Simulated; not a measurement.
**ZrGa₃: a failed or faulty run and its cure**

System: ZrGa₃ (4 atoms in the cell).
Method of run A: DFT, PBE, plane waves, PAW, no spin polarisation.

The structure derives from an entry of the Crystallography Open Database. Some settings of this run were made unusual or wrong on purpose. Text and figures count atoms from 1; the logs count them from 0 in places.

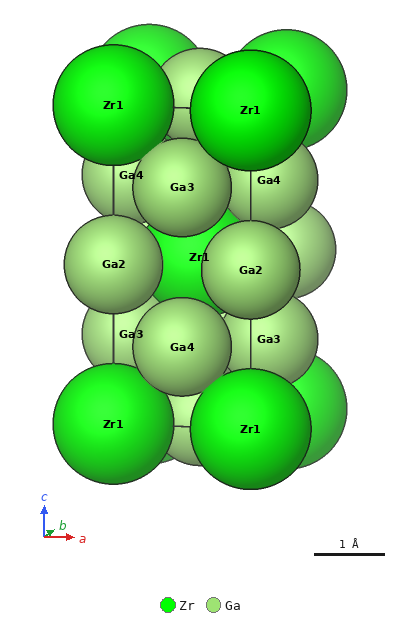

The structure as given in the input (spheres-only view of the cell 2 times as large as that of the calculation, set on its symmetry axes, seen slightly off an axis; atoms are numbered from 1 in the order of the input).

**Input, run A**
```yaml
crystal:
  lattice:
    - [-1.0155965, 1.0155965, 2.30750277]
    - [1.0155965, -1.0155965, 2.30750277]
    - [1.0155965, 1.0155965, -2.30750277]
  atoms:
    - { symbol: Zr, position: [0.0, 0.0, 0.0] }
    - { symbol: Ga, position: [0.5, 0.5, 0.0] }
    - { symbol: Ga, position: [0.75, 0.25, 0.5] }
    - { symbol: Ga, position: [0.25, 0.75, 0.5] }
basis:
  ecutwfc: 420
kpoints:
  mp_grid: { grid: [14, 14, 14] }
hamiltonian:
  xc: pbe
  pseudopotentials: { kind: paw }
scf:
  occupations: { method: gaussian, width: 0.15 }
  max_iter: 75
output:
  forces: true
  eigenvalues: true
  stress: true
```

Launched with:
```bash
dft run input.yaml --threads 2 --pin off --max-ram 4096MiB --backend cpu --events-out ev --progress --plain --runs-dir out
```

Hardware: 2 threads of Arm Neoverse N1, 98 GiB of memory available, shared host.

**Output, shortened to warnings, some set-up lines, iterations and results (run A)**
```
Basis set: ecut = 420 eV, 203 PW (Γ), exchange–correlation on 40×40×40 points (8 copies of the dense FFT grid, shifted against one another)
Symmetry: 16 space group operations
k-points: 244 of 2744
Initial density: superposition of atomic densities (neutral atoms: chi_scale 0, normalization atom), corrected by the library's trained network
[...]
SCF iter   1: F=—  HF=-15830.476245 eV  |F-HF|=—  |Δ(HF+E_count)|=         —  Δρ=5.54e0  dr2=2.93e3  ethr=1.77e-3  ⟨swp⟩=80.8  Hψ=290777  notcnv=38  defer=256
SCF iter   2: F=—  HF=-15169.933557 eV  |F-HF|=—  |Δ(HF+E_count)|=    6.61e2  Δρ=1.76e0  dr2=1.68e2  ethr=1.77e-3  ⟨swp⟩=30.0  Hψ=147279  notcnv=12  defer=535
SCF iter   3: F=—  HF=-15089.134921 eV  |F-HF|=—  |Δ(HF+E_count)|=    8.08e1  Δρ=9.40e-1  dr2=3.60e1  ethr=1.77e-3  ⟨swp⟩=21.1  Hψ=76667  notcnv=0  defer=413
SCF iter   4: F=—  HF=-15073.477774 eV  |F-HF|=—  |Δ(HF+E_count)|=    1.57e1  Δρ=4.23e-1  dr2=7.31e0  ethr=1.77e-3  ⟨swp⟩=16.0  Hψ=58030  notcnv=0  defer=362
SCF iter   5: F=—  HF=-15069.954843 eV  |F-HF|=—  |Δ(HF+E_count)|=    3.52e0  Δρ=1.16e-1  dr2=3.98e-1  ethr=1.77e-3  ⟨swp⟩=13.1  Hψ=41467  notcnv=0  defer=305
SCF iter   6: F=—  HF=-15069.646142 eV  |F-HF|=—  |Δ(HF+E_count)|=   3.09e-1  Δρ=3.77e-2  dr2=5.33e-2  ethr=7.80e-4  ⟨swp⟩=8.0  Hψ=31905  notcnv=0  defer=263
SCF iter   7: F=—  HF=-15069.640344 eV  |F-HF|=—  |Δ(HF+E_count)|=   5.80e-3  Δρ=1.67e-2  dr2=8.59e-3  ethr=1.05e-4  ⟨swp⟩=6.8  Hψ=33755  notcnv=0  defer=257
SCF iter   8: F=—  HF=-15069.631498 eV  |F-HF|=—  |Δ(HF+E_count)|=   8.85e-3  Δρ=6.37e-3  dr2=1.54e-3  ethr=1.69e-5  ⟨swp⟩=5.7  Hψ=27589  notcnv=0  defer=244
SCF iter   9: F=—  HF=-15069.631782 eV  |F-HF|=—  |Δ(HF+E_count)|=   2.84e-4  Δρ=2.62e-3  dr2=3.77e-4  ethr=3.02e-6  ⟨swp⟩=5.0  Hψ=25109  notcnv=0  defer=240
SCF iter  10: F=—  HF=-15069.631692 eV  |F-HF|=—  |Δ(HF+E_count)|=   9.03e-5  Δρ=2.35e-4  dr2=3.48e-6  ethr=7.40e-7  ⟨swp⟩=4.6  Hψ=22082  notcnv=0  defer=238
SCF iter  11: F=—  HF=-15069.631707 eV  |F-HF|=—  |Δ(HF+E_count)|=   1.54e-5  Δρ=9.27e-5  dr2=7.00e-7  ethr=6.81e-9  ⟨swp⟩=9.5  Hψ=43059  notcnv=0  defer=236
SCF iter  12: F=-15069.631707 eV  HF=-15069.631707 eV  |F-HF|=4.07e-8  |Δ(HF+E_count)|=   4.09e-8  Δρ=2.08e-5  dr2=3.39e-8  ethr=1.96e-10  ⟨swp⟩=61.9  Hψ=229862  notcnv=0
SCF 1 converged in 12 iterations: F = -15069.631707 eV  dr2 = 3.39e-8
SCF converged after 12 iterations
Free energy (F): -15069.631707 eV
Harris-Foulkes:  -15069.631707 eV  (|F-HF|=4.07e-8)
Internal energy: -15069.622333 eV  (E = F + TS)
E sigma→0 (E₀):  -15069.627020 eV
Entropy (-TS):   -0.009374 eV (-2.343 meV/atom)
Fermi energy:    105.349223 eV
--- Per-component energies (eV) ---
  E_band       = 3512.044309
  E_kinetic    = 1180.810064
  E_local      = 662.205445  (includes V_loc(G=0)·N_el)
  E_nonlocal   = 1887.459998
  E_hartree    = 998.872664
  E_xc         = -488.095228
  E_vxc        = -511.556421  (∫ρ·V_xc dr)
  E_paw        = -9182.192645  (= ΣΔE_a)
  E_vpaw       = -1704.620041  (= ΣTr[D̂ρ^β])
  E_aug_tail   = -0.000368  (compensation charges beyond the density's cutoff)
  E_ewald      = -10128.682264
  E_smearing   = -0.009374  (= −TS)
  E_closure    = -0.000000  (closes the sum)
  Σ components = -15069.631707   (vs F -15069.631707, Δ=0.00e0)
--- Forces (eV/Å), atoms counted from 1 ---
  atom   1  Zr    -0.00000000     0.00000000     0.00000000
  atom   2  Ga    -0.00000000    -0.00000000    -0.00000000
  atom   3  Ga     0.00000000    -0.00000000    -0.00000000
  atom   4  Ga    -0.00000000     0.00000000     0.00000000
  max |Σ_I F_I| component: 2.22e-16 eV/Å
--- Stress (GPa, compression-positive) ---
    15081.162737       0.000000      -0.000000
        0.000000   15081.162737      -0.000000
       -0.000000       0.000000   14264.649894
  P = ⅓ Tr σ = 14808.9918 GPa (148089.918 kbar)
```

**Diagnose this run and give a change of the input that cures it.**

A setting was made wrong on purpose: a lattice far too small (`crystal.lattice`). The atoms are squeezed together and the pressure is enormous. The run converged all the same; its numbers are those of the faulty input and shouldn't be used.

A run of the same system that converges differs from this input as follows (lines with − go, lines with + come):
```diff
-    - [-1.0155965, 1.0155965, 2.30750277]
-    - [1.0155965, -1.0155965, 2.30750277]
-    - [1.0155965, 1.0155965, -2.30750277]
+    - [-1.9388, 1.9388, 4.81955]
+    - [1.9388, -1.9388, 4.81955]
+    - [1.9388, 1.9388, -4.81955]
-  max_iter: 75
```

**Output, shortened to warnings, some set-up lines, iterations and results (run B)**
```
Basis set: ecut = 420 eV, 1421 PW (Γ), FFT grids on a1+a3, a2+a3, a3, exchange–correlation on 54×54×80 points (8 copies of the dense FFT grid, shifted against one another)
Symmetry: 16 space group operations
k-points: 244 of 2744
Initial density: superposition of atomic densities (neutral atoms: chi_scale 0, normalization atom), corrected by the library's trained network
[...]
SCF iter   1: F=—  HF=-15534.738468 eV  |F-HF|=—  |Δ(HF+E_count)|=         —  Δρ=2.01e-3  dr2=1.59e-3  ethr=1.77e-3  ⟨swp⟩=5.3  Hψ=29578  notcnv=0
SCF iter   2: F=—  HF=-15534.738920 eV  |F-HF|=—  |Δ(HF+E_count)|=   4.52e-4  Δρ=1.24e-3  dr2=6.37e-4  ethr=3.12e-6  ⟨swp⟩=2.0  Hψ=12555  notcnv=0
SCF iter   3: F=—  HF=-15534.739116 eV  |F-HF|=—  |Δ(HF+E_count)|=   1.96e-4  Δρ=3.12e-4  dr2=6.05e-5  ethr=1.25e-6  ⟨swp⟩=2.9  Hψ=12962  notcnv=0
SCF iter   4: F=—  HF=-15534.739079 eV  |F-HF|=—  |Δ(HF+E_count)|=   3.68e-5  Δρ=1.21e-4  dr2=9.92e-6  ethr=1.19e-7  ⟨swp⟩=2.0  Hψ=11784  notcnv=0
SCF iter   5: F=—  HF=-15534.739081 eV  |F-HF|=—  |Δ(HF+E_count)|=   1.33e-6  Δρ=3.02e-5  dr2=5.47e-7  ethr=1.95e-8  ⟨swp⟩=2.9  Hψ=12309  notcnv=0
SCF iter   6: F=-15534.739081 eV  HF=-15534.739081 eV  |F-HF|=2.79e-9  |Δ(HF+E_count)|=   5.24e-8  Δρ=7.72e-6  dr2=2.83e-8  ethr=1.96e-10  ⟨swp⟩=6.9  Hψ=31865  notcnv=0
SCF 1 converged in 6 iterations: F = -15534.739081 eV  dr2 = 2.83e-8
SCF converged after 6 iterations
Free energy (F): -15534.739081 eV
Harris-Foulkes:  -15534.739081 eV  (|F-HF|=2.79e-9)
Internal energy: -15534.728984 eV  (E = F + TS)
E sigma→0 (E₀):  -15534.734032 eV
Entropy (-TS):   -0.010097 eV (-2.524 meV/atom)
Fermi energy:    12.076688 eV
--- Per-component energies (eV) ---
  E_band       = -126.164545
  E_kinetic    = 679.985444
  E_local      = -5789.724372  (includes V_loc(G=0)·N_el)
  E_nonlocal   = 1348.810351
  E_hartree    = 2653.061297
  E_xc         = -370.728144
  E_vxc        = -367.145008  (∫ρ·V_xc dr)
  E_paw        = -8914.759251  (= ΣΔE_a)
  E_vpaw       = -1304.208844  (= ΣTr[D̂ρ^β])
  E_aug_tail   = -0.000312  (compensation charges beyond the density's cutoff)
  E_ewald      = -5141.373996
  E_smearing   = -0.010097  (= −TS)
  E_closure    = 0.000000  (closes the sum)
  Σ components = -15534.739081   (vs F -15534.739081, Δ=0.00e0)
--- Forces (eV/Å), atoms counted from 1 ---
  atom   1  Zr     0.00000000    -0.00000000    -0.00000000
  atom   2  Ga     0.00000000     0.00000000    -0.00000000
  atom   3  Ga     0.00000000    -0.00000000     0.00000000
  atom   4  Ga    -0.00000000    -0.00000000    -0.00000000
  max |Σ_I F_I| component: 4.86e-17 eV/Å
--- Stress (GPa, compression-positive) ---
        0.933630       0.000000       0.000000
        0.000000       0.933630      -0.000000
        0.000000      -0.000000      -7.333953
  P = ⅓ Tr σ = -1.8222 GPa (-18.222 kbar)
```

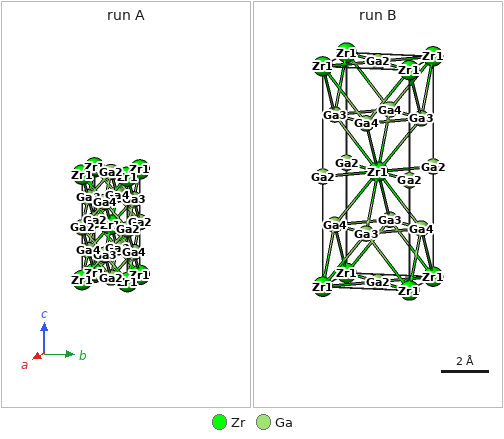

The two input geometries at one scale (ball-and-stick view of the cell 2 times as large as that of the calculation, set on its symmetry axes, seen slightly off an axis). No atom moves by more than 0.005 Å relative to the cell. Cell: a = b 2.031 → 3.878 Å (+90.9 %), c 4.615 → 9.639 Å (+108.9 %). Volume +661.2 %. Among the contacts that change: Ga2–Ga3 1.537 → 3.093 Å, Zr1–Ga3 1.537 → 3.093 Å, Zr1–Ga2 1.436 → 2.742 Å, Ga3–Ga4 1.436 → 2.742 Å.

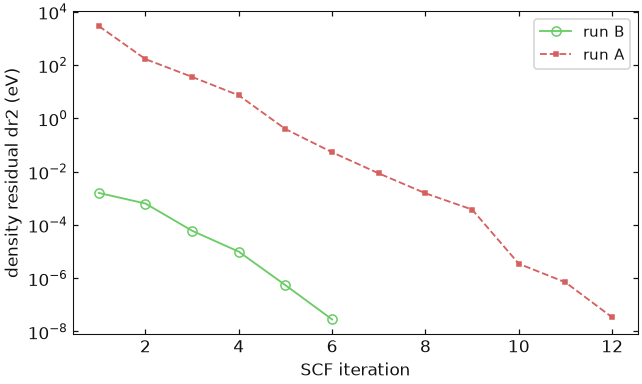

Convergence of the two runs: density residual dr2 against the SCF iteration. Run B takes 6 iterations in all, and run A takes 12.

**The two runs side by side**

| quantity | run A | run B |
| --- | --- | --- |
| outcome | converged | converged |
| free energy per atom (eV) | −3767.4079 | −3883.6848 |
| energy per atom, smearing taken to zero (eV) | −3767.4068 | −3883.6835 |
| gap on the mesh (eV) | 0.00 | 0.00 |
| pressure (GPa) | 14808.99 | −1.82 |
| volume per atom (Å³) | 2.38 | 18.12 |
| largest force (eV/Å) | 0.000 | 0.000 |
| SCF iterations | 12 | 6 |
| irreducible k-points | 244 | 244 |
| plane waves at Γ | 203 | 1421 |
| wall time (shared host) | 32 s | 27 s |

With the same functional and potentials, run B lies 116276.8 meV per atom lower. The pressure goes from 14808.99 to −1.82 GPa. The volume per atom goes from 2.38 to 18.12 Å³. The SCF takes 6 iterations against 12. The plane waves at Γ go from 203 to 1421.
